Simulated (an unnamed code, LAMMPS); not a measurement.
# An extra electron or hole in a frame of amorphous polyacrylonitrile (as short chains C14N4H18) from 360 K (108 atoms)

Does an extra electron or hole in a frame of amorphous polyacrylonitrile (as short chains C14N4H18) from 360 K (108 atoms) stay spread out, or do the atoms trap it?

Main program and level: unnamed code; Kohn-Sham DFT, PBE+D4, PAW (set soft_2), plane waves.

## (1) Starting point

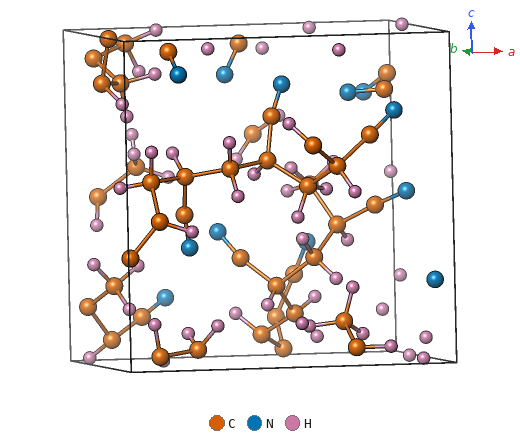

Start, viewed slightly off an axis; carbon orange, nitrogen blue, hydrogen pink. Bonds to atoms that aren't drawn are left out. Some periodic images of atoms are drawn too.

The cell holds 108 atoms: 42 C, 12 N and 54 H. Its edges and angles: a = 10.346 Å, b = 10.346 Å, c = 10.346 Å, α = 90.0°, β = 90.0°, γ = 90.0°. 3 polyacrylonitrile chains of 4 units with methyl end groups placed at random, at 1.09 g/cm³; overlaps pushed apart, then 20 ps at 800 K with MMFF94 bonds, angles, torsions, charges and radii (Halgren, J. Comput. Chem. 17, 490 (1996)) in harmonic and 12-6 forms. Snapshot after 30 ps at 360 K and fixed volume.

What the set-up can't give: The network of contacts between molecules at the start is that of the classical potential that made the cell, and needn't be the one that DFT or experiment would give. The Brillouin zone is sampled at Γ only, in a cell whose shortest periodic width is 10 Å.

## (2) Single point at the start

The forces at the start show how far the geometry lies from a minimum of this functional.

The input, input.yaml:

```yaml
crystal:
  lattice:
    - [10.34621, 0.0, 0.0]
    - [0.0, 10.34621, 0.0]
    - [0.0, 0.0, 10.34621]
  atoms:
    - { symbol: C, position: [0.69826, 0.22116, 0.12646] }
    - { symbol: C, position: [0.71148, 0.09335, 0.05172] }
    - { symbol: C, position: [0.631, 0.99075, 0.11454] }
    - { symbol: C, position: [0.68204, 0.94699, 0.24409] }
    - { symbol: "N", position: [0.71525, 0.90462, 0.34277] }
    - { symbol: C, position: [0.63112, 0.87759, 0.02337] }
    - { symbol: C, position: [0.54432, 0.76479, 0.07221] }
    - { symbol: C, position: [0.48396, 0.70927, 0.95538] }
    - { symbol: "N", position: [0.43111, 0.66829, 0.86436] }
    - { symbol: C, position: [0.6281, 0.6593, 0.1367] }
    - { symbol: C, position: [0.55697, 0.56731, 0.2257] }
    - { symbol: C, position: [0.45931, 0.62513, 0.31003] }
    - { symbol: "N", position: [0.40193, 0.68276, 0.3893] }
    - { symbol: C, position: [0.6638, 0.50834, 0.31084] }
    - { symbol: C, position: [0.75141, 0.58933, 0.4045] }
    - { symbol: C, position: [0.85603, 0.51776, 0.46363] }
    - { symbol: "N", position: [0.94116, 0.4537, 0.50561] }
    - { symbol: C, position: [0.6803, 0.6455, 0.52548] }
    - { symbol: H, position: [0.59647, 0.24725, 0.11383] }
    - { symbol: H, position: [0.72574, 0.2152, 0.22869] }
    - { symbol: H, position: [0.76758, 0.28968, 0.08458] }
    - { symbol: H, position: [0.68239, 0.12114, 0.95073] }
    - { symbol: H, position: [0.81251, 0.06924, 0.05281] }
    - { symbol: H, position: [0.53311, 0.02587, 0.13158] }
    - { symbol: H, position: [0.59438, 0.91877, 0.93078] }
    - { symbol: H, position: [0.72712, 0.84856, 0.99168] }
    - { symbol: H, position: [0.47253, 0.80056, 0.13648] }
    - { symbol: H, position: [0.68432, 0.60136, 0.06819] }
    - { symbol: H, position: [0.70123, 0.71476, 0.1839] }
    - { symbol: H, position: [0.51278, 0.48212, 0.17258] }
    - { symbol: H, position: [0.71998, 0.4557, 0.24691] }
    - { symbol: H, position: [0.61589, 0.43423, 0.37054] }
    - { symbol: H, position: [0.79691, 0.67001, 0.35423] }
    - { symbol: H, position: [0.75951, 0.67049, 0.59138] }
    - { symbol: H, position: [0.61121, 0.57593, 0.57974] }
    - { symbol: H, position: [0.6275, 0.73333, 0.50477] }
    - { symbol: C, position: [0.07964, 0.67999, 0.23455] }
    - { symbol: C, position: [0.01974, 0.79868, 0.16948] }
    - { symbol: C, position: [0.10356, 0.8691, 0.06478] }
    - { symbol: C, position: [0.20865, 0.93052, 0.12912] }
    - { symbol: "N", position: [0.29158, 0.98207, 0.18303] }
    - { symbol: C, position: [0.14673, 0.77142, 0.9631] }
    - { symbol: C, position: [0.03303, 0.68506, 0.92392] }
    - { symbol: C, position: [0.94663, 0.76156, 0.85046] }
    - { symbol: "N", position: [0.88655, 0.83332, 0.79296] }
    - { symbol: C, position: [0.09341, 0.57498, 0.85078] }
    - { symbol: C, position: [0.01383, 0.45325, 0.85612] }
    - { symbol: C, position: [0.8846, 0.47774, 0.81397] }
    - { symbol: "N", position: [0.7802, 0.51441, 0.80608] }
    - { symbol: C, position: [0.02465, 0.38591, 0.99368] }
    - { symbol: C, position: [0.15016, 0.32246, 0.03106] }
    - { symbol: C, position: [0.17215, 0.19519, 0.9573] }
    - { symbol: "N", position: [0.18519, 0.10699, 0.88996] }
    - { symbol: C, position: [0.27991, 0.39447, 0.04631] }
    - { symbol: H, position: [0.10963, 0.59968, 0.16646] }
    - { symbol: H, position: [0.0106, 0.63677, 0.30329] }
    - { symbol: H, position: [0.15896, 0.7077, 0.29319] }
    - { symbol: H, position: [0.99384, 0.87212, 0.2348] }
    - { symbol: H, position: [0.91765, 0.76783, 0.13728] }
    - { symbol: H, position: [0.04812, 0.94395, 0.00962] }
    - { symbol: H, position: [0.23196, 0.71545, 0.00292] }
    - { symbol: H, position: [0.19524, 0.81746, 0.87538] }
    - { symbol: H, position: [0.97404, 0.64181, 0.00104] }
    - { symbol: H, position: [0.19642, 0.55803, 0.87646] }
    - { symbol: H, position: [0.11552, 0.60164, 0.74866] }
    - { symbol: H, position: [0.0602, 0.37486, 0.79569] }
    - { symbol: H, position: [0.95595, 0.30931, 0.00409] }
    - { symbol: H, position: [0.99234, 0.45877, 0.06087] }
    - { symbol: H, position: [0.12996, 0.2945, 0.12994] }
    - { symbol: H, position: [0.26704, 0.48266, 0.09276] }
    - { symbol: H, position: [0.33357, 0.34773, 0.11833] }
    - { symbol: H, position: [0.33228, 0.40507, 0.95413] }
    - { symbol: C, position: [0.19452, 0.89233, 0.58395] }
    - { symbol: C, position: [0.08721, 0.95692, 0.49432] }
    - { symbol: C, position: [0.11447, 0.08729, 0.44846] }
    - { symbol: C, position: [0.02756, 0.11875, 0.33893] }
    - { symbol: "N", position: [0.96639, 0.14504, 0.24739] }
    - { symbol: C, position: [0.10777, 0.1806, 0.5647] }
    [... 24 atom lines left out ...]
    - { symbol: H, position: [0.55556, 0.17839, 0.44693] }
    - { symbol: H, position: [0.66615, 0.29375, 0.52481] }
    - { symbol: H, position: [0.70795, 0.04497, 0.52393] }
    - { symbol: H, position: [0.50973, 0.04213, 0.73517] }
    - { symbol: H, position: [0.51322, 0.95422, 0.59605] }
    - { symbol: H, position: [0.64297, 0.93364, 0.72524] }
kpoints:
  mp_grid: { grid: [1, 1, 1] }
hamiltonian:
  xc: pbe
  dispersion: d4
scf:
  occupations: { method: fermi_dirac, width: 0.025 }
output:
  forces: true
```

On the command line:

```bash
dft run input.yaml --threads 4 --pin off --max-ram 8192MiB --backend cpu --events-out ev --progress --plain --runs-dir out
```

Numbers of over 12 decimals in the logs are rounded to 6 here.

The log of the run:

```text
Engine: dft, x86_64-unknown-linux-gnu
Pseudopotentials: kind: paw
Pseudopotential: C, paw, valence charge 4, recommended cutoff 420 eV (normal), C.paw
Pseudopotential: N, paw, valence charge 5, recommended cutoff 420 eV (normal), N.paw
Pseudopotential: H, paw, valence charge 1, recommended cutoff 420 eV (normal), H.paw
[... 5 lines on functional and potentials left out ...]
Crystal: 108 atoms, lattice volume = 1107.500 Å³
Basis set: ecut = 420 eV, 21631 PW (Γ), exchange–correlation on 144×144×144 points (8 copies of the dense FFT grid, shifted against one another)
Bands: 249, of which v1, the nominal top of the filled ones, is band 141 counted from 1 (140 counted from 0)
Symmetry: 1 space group operations
Space group: P1 (ITA 1), of the structure as read, at distance tolerance 1.0e-4 Å
k-points: 1
[... 7 lines on functional and potentials left out ...]
Initial density: superposition of atomic densities (neutral atoms: chi_scale 0, normalization atom), corrected by the library's trained network
Initial wavefunctions: pseudopotential atomic-orbital guess
Functional: x = pbe(κ = 0.804, μ = 0.219515), c = pbe(β = 0.066725)
SCF iter   1: F=—  HF=-16005.797874 eV  |F-HF|=—  |Δ(HF+E_count)|=         —  Δρ=4.76e-3  dr2=3.29e-1  ethr=1.77e-3  ⟨swp⟩=6.0  Hψ=1154  notcnv=0  defer=27
preconditioner: auto → Resta (q_TF=auto, 2.172 Å⁻¹)  ε∞=2.5  [insulator: Δε(μ)=6.017 eV  Ē_g=15.074 eV  σ=0.025 eV  W_gap=1.00  n_scr=178 (ndim 8)  ℏωp=18.7 eV  f_vac=0.180  D(μ)=0.00/eV (n_scr^D=0)  ε∞_Penn≈2.5]
SCF iter   2: F=—  HF=-16005.791030 eV  |F-HF|=—  |Δ(HF+E_count)|=   6.84e-3  Δρ=2.51e-3  dr2=7.74e-2  ethr=1.17e-4  ⟨swp⟩=2.0  Hψ=429  notcnv=0  defer=102
SCF iter   3: F=—  HF=-16005.795296 eV  |F-HF|=—  |Δ(HF+E_count)|=   4.27e-3  Δρ=1.40e-3  dr2=2.59e-2  ethr=2.75e-5  ⟨swp⟩=2.0  Hψ=291  notcnv=0  defer=16
automatic band count: iteration 3 solves 163 bands in place of 249: the levels show a gap, and the empty bands left out lie too high to hold charge; the band table lists the bands solved (type scf.n_extra_bands for more)
SCF iter   4: F=—  HF=-16005.798255 eV  |F-HF|=—  |Δ(HF+E_count)|=   2.96e-3  Δρ=4.00e-4  dr2=2.42e-3  ethr=9.19e-6  ⟨swp⟩=2.0  Hψ=289  notcnv=0  defer=16
SCF iter   5: F=—  HF=-16005.798824 eV  |F-HF|=—  |Δ(HF+E_count)|=   5.69e-4  Δρ=1.94e-4  dr2=5.28e-4  ethr=8.59e-7  ⟨swp⟩=2.0  Hψ=282  notcnv=0  defer=16
SCF iter   6: F=—  HF=-16005.798912 eV  |F-HF|=—  |Δ(HF+E_count)|=   8.73e-5  Δρ=1.43e-4  dr2=2.90e-4  ethr=1.87e-7  ⟨swp⟩=2.0  Hψ=285  notcnv=0  defer=16
SCF iter   7: F=—  HF=-16005.798880 eV  |F-HF|=—  |Δ(HF+E_count)|=   3.19e-5  Δρ=2.56e-5  dr2=8.12e-6  ethr=1.03e-7  ⟨swp⟩=2.0  Hψ=282  notcnv=0  defer=16
SCF iter   8: F=—  HF=-16005.799934 eV  |F-HF|=—  |Δ(HF+E_count)|=   1.05e-3  Δρ=1.34e-5  dr2=2.30e-6  ethr=2.88e-9  ⟨swp⟩=2.0  Hψ=301  notcnv=0  defer=16
SCF iter   9: F=—  HF=-16005.799934 eV  |F-HF|=—  |Δ(HF+E_count)|=   6.82e-8  Δρ=6.96e-6  dr2=6.20e-7  ethr=8.16e-10  ⟨swp⟩=2.0  Hψ=288  notcnv=0  defer=16
SCF iter  10: F=-16005.799934 eV  HF=-16005.799934 eV  |F-HF|=2.63e-9  |Δ(HF+E_count)|=   3.19e-8  Δρ=1.60e-6  dr2=3.56e-8  ethr=3.55e-11  ⟨swp⟩=3.0  Hψ=599  notcnv=0
SCF 1 converged in 10 iterations: F = -16005.799934 eV  dr2 = 3.56e-8
  greatest PAW one-centre occupation: 0.848 electrons in one spin orbital (limit 2), on the N atom at site 84 (counted from 0), in its partial waves of l = 0
SCF converged after 10 iterations
Free energy (F): -16005.799934 eV
Harris-Foulkes:  -16005.799934 eV  (|F-HF|=2.63e-9)
Internal energy: -16005.799934 eV  (E = F + TS)
E sigma→0 (E₀):  -16005.799934 eV
Fermi energy:    1.232612 eV
--- Per-component energies (eV) ---
  E_band       = -2013.648770
  E_kinetic    = 6091.082727
  E_local      = -17008.975330  (includes V_loc(G=0)·N_el)
  E_nonlocal   = 1814.699134
  E_hartree    = 5826.360258
  E_xc         = -3202.287710
  E_vxc        = -4007.324811  (∫ρ·V_xc dr)
  E_paw        = -5732.170276  (= ΣΔE_a)
  E_vpaw       = -555.777481  (= ΣTr[D̂ρ^β])
  E_aug_tail   = -0.072888  (compensation charges beyond the density's cutoff)
  E_ewald      = -3788.230144
  E_disp       = -6.205704  (pairwise vdW)
  E_smearing   = -0.000000  (= −TS)
  E_closure    = 0.000000  (closes the sum)
  Σ components = -16005.799934   (vs F -16005.799934, Δ=0.00e0)
--- Forces (eV/Å), atoms counted from 1 ---
  atom   1  C      0.23957379    -0.26818874    -0.24153000
  atom   2  C      0.15409346     2.31903875     0.40888416
  atom   3  C      0.95838097    -0.73607482     0.70904411
  atom   4  C     -0.47203104     0.59331268    -0.84595931
  atom   5  N      0.09618030     0.18376615    -0.06577795
  atom   6  C     -1.34462155    -0.07363631    -0.95017522
  atom   7  C      1.64209361    -1.18059457    -2.61764629
  atom   8  C     -0.85574109    -0.09081105     0.00762528
  atom   9  N      0.44175273     0.18839522     0.47177469
  atom  10  C     -0.79811413     0.52719445    -0.82633613
  atom  11  C      0.27070336    -0.60148297     0.52571688
  atom  12  C     -0.25737027     1.26619585     0.94824062
  atom  13  N      0.32037198    -0.79893394    -1.15308828
  atom  14  C     -0.86626096    -0.45374852     2.26931183
[...]
atom 107  H      0.37497454    -0.45167383     0.00647458
  atom 108  H     -1.18697632     0.32849651    -0.98673212
  max |Σ_I F_I| component: 6.75e-5 eV/Å
```

Wall time 9.1 s (4 threads of AMD EPYC 7R43, shared host); peak memory 1.2 GiB; 29 s of CPU time.

The r.m.s. force at the start is 0.96 eV/Å.

## (3) Relaxation

With the cell held, the atoms are moved downhill towards a nearby minimum.

The input, input.yaml:

```yaml
crystal:
  lattice:
    - [10.34621, 0.0, 0.0]
    - [0.0, 10.34621, 0.0]
    - [0.0, 0.0, 10.34621]
  atoms:
    [... the 108 atom lines of step 2 ...]
kpoints:
  mp_grid: { grid: [1, 1, 1] }
hamiltonian:
  xc: pbe
  dispersion: d4
scf:
  occupations: { method: fermi_dirac, width: 0.025 }
output:
  forces: true
relax:
  f_tol: 0.05
  max_steps: 120
```

The log of the run:

```text
[...]
Crystal: 108 atoms, lattice volume = 1107.500 Å³
Basis set: ecut = 420 eV, 21631 PW (Γ), exchange–correlation on 144×144×144 points (8 copies of the dense FFT grid, shifted against one another)
Bands: 249, of which v1, the nominal top of the filled ones, is band 141 counted from 1 (140 counted from 0)
Symmetry: 1 space group operations
[...]
k-points: 1
[...]
SCF iter   1: F=—  HF=-16005.797874 eV  |F-HF|=—  |Δ(HF+E_count)|=         —  Δρ=4.76e-3  dr2=3.29e-1  ethr=1.77e-3  ⟨swp⟩=6.0  Hψ=1154  notcnv=0  defer=27
[...]
SCF iter   6: F=—  HF=-16005.799951 eV  |F-HF|=—  |Δ(HF+E_count)|=   8.21e-5  Δρ=1.39e-4  dr2=2.77e-4  ethr=1.83e-7  ⟨swp⟩=2.0  Hψ=288  notcnv=0  defer=102
SCF iter   7: F=-16005.799933 eV  HF=-16005.799930 eV  |F-HF|=2.94e-6  |Δ(HF+E_count)|=   2.14e-5  Δρ=2.49e-5  dr2=7.65e-6  ethr=2.22e-8  ⟨swp⟩=2.0  Hψ=676  notcnv=0
SCF 1 converged in 7 iterations: F = -16005.799933 eV  dr2 = 7.65e-6
[...]
relax step   1: F+E_penalty+E_count = -16005.79993298 eV  Δ(F+E_penalty+E_count) = +0.000e0 eV  max|allowed force component| = 4.555e0 eV/Å  Δτ_max = 0.0000 Å  (7 SCF iters, dr2 threshold 6.25e-5 eV, accepted)
[...]
relax step   2: F+E_penalty+E_count = -16009.74944184 eV  Δ(F+E_penalty+E_count) = -3.950e0 eV  max|allowed force component| = 1.123e0 eV/Å  Δτ_max = 0.1918 Å  (7 SCF iters, dr2 threshold 1.00e-4 eV, accepted)
[...]
relax step   3: F+E_penalty+E_count = -16010.31687237 eV  Δ(F+E_penalty+E_count) = -5.674e-1 eV  max|allowed force component| = 9.520e-1 eV/Å  Δτ_max = 0.1945 Å  (7 SCF iters, dr2 threshold 7.89e-5 eV, accepted)
relax step   4: F+E_penalty+E_count = -16010.50200513 eV  Δ(F+E_penalty+E_count) = -1.851e-1 eV  max|allowed force component| = 5.925e-1 eV/Å  Δτ_max = 0.1627 Å  (7 SCF iters, dr2 threshold 5.66e-5 eV, accepted)
relax step   5: F+E_penalty+E_count = -16010.60575417 eV  Δ(F+E_penalty+E_count) = -1.037e-1 eV  max|allowed force component| = 6.920e-1 eV/Å  Δτ_max = 0.1812 Å  (7 SCF iters, dr2 threshold 1.00e-4 eV, accepted)
relax step   6: F+E_penalty+E_count = -16010.65086807 eV  Δ(F+E_penalty+E_count) = -4.511e-2 eV  max|allowed force component| = 9.694e-1 eV/Å  Δτ_max = 0.1809 Å  (7 SCF iters, dr2 threshold 1.00e-4 eV, accepted)
relax step   7: F+E_penalty+E_count = -16010.68974975 eV  Δ(F+E_penalty+E_count) = -3.888e-2 eV  max|allowed force component| = 7.519e-1 eV/Å  Δτ_max = 0.1079 Å  (6 SCF iters, dr2 threshold 1.00e-4 eV, accepted)
relax step   8: F+E_penalty+E_count = -16010.71290087 eV  Δ(F+E_penalty+E_count) = -2.315e-2 eV  max|allowed force component| = 1.074e-1 eV/Å  Δτ_max = 0.1129 Å  (5 SCF iters, dr2 threshold 1.00e-4 eV, accepted)
relax step   9: F+E_penalty+E_count = -16010.72512376 eV  Δ(F+E_penalty+E_count) = -1.222e-2 eV  max|allowed force component| = 1.881e-1 eV/Å  Δτ_max = 0.1217 Å  (9 SCF iters, accepted)
relax step  10: F+E_penalty+E_count = -16010.73462945 eV  Δ(F+E_penalty+E_count) = -9.506e-3 eV  max|allowed force component| = 2.011e-1 eV/Å  Δτ_max = 0.1952 Å  (10 SCF iters, accepted)
relax step  11: F+E_penalty+E_count = -16010.74034610 eV  Δ(F+E_penalty+E_count) = -5.717e-3 eV  max|allowed force component| = 1.295e-1 eV/Å  Δτ_max = 0.0652 Å  (5 SCF iters, dr2 threshold 4.05e-5 eV, accepted)
relax step  12: F+E_penalty+E_count = -16010.74903253 eV  Δ(F+E_penalty+E_count) = -8.686e-3 eV  max|allowed force component| = 1.583e-1 eV/Å  Δτ_max = 0.1128 Å  (7 SCF iters, dr2 threshold 6.96e-6 eV, accepted)
relax step  13: F+E_penalty+E_count = -16010.75267404 eV  Δ(F+E_penalty+E_count) = -3.642e-3 eV  max|allowed force component| = 1.625e-1 eV/Å  Δτ_max = 0.1419 Å  (7 SCF iters, dr2 threshold 1.04e-5 eV, accepted)
relax step  14: F+E_penalty+E_count = -16010.75412734 eV  Δ(F+E_penalty+E_count) = -1.453e-3 eV  max|allowed force component| = 1.155e-1 eV/Å  Δτ_max = 0.0433 Å  (5 SCF iters, dr2 threshold 2.64e-5 eV, accepted)
relax step  15: F+E_penalty+E_count = -16010.75521892 eV  Δ(F+E_penalty+E_count) = -1.092e-3 eV  max|allowed force component| = 5.634e-2 eV/Å  Δτ_max = 0.0295 Å  (5 SCF iters, dr2 threshold 6.74e-6 eV, accepted)
[...]
relax step  16: F+E_penalty+E_count = -16010.75594583 eV  Δ(F+E_penalty+E_count) = -7.269e-4 eV  max|allowed force component| = 3.724e-2 eV/Å  Δτ_max = 0.0204 Å  (8 SCF iters, accepted)
SCF converged after 8 iterations
Free energy (F): -16010.755946 eV
[...]
Internal energy: -16010.755946 eV  (E = F + TS)
E sigma→0 (E₀):  -16010.755946 eV
Fermi energy:    1.258125 eV
[...]
Σ components = -16010.755946   (vs F -16010.755946, Δ=0.00e0)
--- Forces (eV/Å), atoms counted from 1 ---
  atom   1  C      0.00252406    -0.00852850    -0.00582971
  atom   2  C      0.00361818     0.00993194    -0.00268955
  atom   3  C     -0.00119067    -0.00692151     0.01507703
  atom   4  C     -0.00380563     0.01129702    -0.01746807
[...]
atom 108  H     -0.00125675     0.00153543    -0.00159483
  max |Σ_I F_I| component: 3.33e-5 eV/Å
--- Relaxed structure (16 steps of the walk, 16 accepted, 0 SCFs on fresh bases) ---
  F+E_penalty+E_count = -16010.75594583 eV   max|allowed force component| = 3.724e-2 eV/Å
  atoms:
    - { symbol: C, position: [0.663634, 0.239138, 0.152693] }
    - { symbol: C, position: [0.677415, 0.121744, 0.065099] }
    - { symbol: C, position: [0.622219, 0.995929, 0.123113] }
    - { symbol: C, position: [0.691423, 0.958541, 0.240124] }
[...]
- { symbol: H, position: [0.644579, 0.889079, 0.713525] }
```

It took 93 s on 4 threads; peak memory 1.2 GiB.

The relaxation converged after 16 steps, 4.96 eV below its start, with a largest force component of 0.037 eV/Å.

(Continued in part 2 of 4.)

[Logs are printed without paths, hosts, clocks, repeated set-up lines and the standing remarks that a program may print on its own settings, such as how far it seeks lower states.]

[Hosts, paths, dates, database ids (printed as entryN), source tags and the programs' standing remarks are cut or masked in the printed files.]

[The MMFF94 radii named for the starting cell were scaled by 0.96; in molecules described by MMFF94, hydrogen bound to N, O or S took a small fixed 12-6 site in their place.]
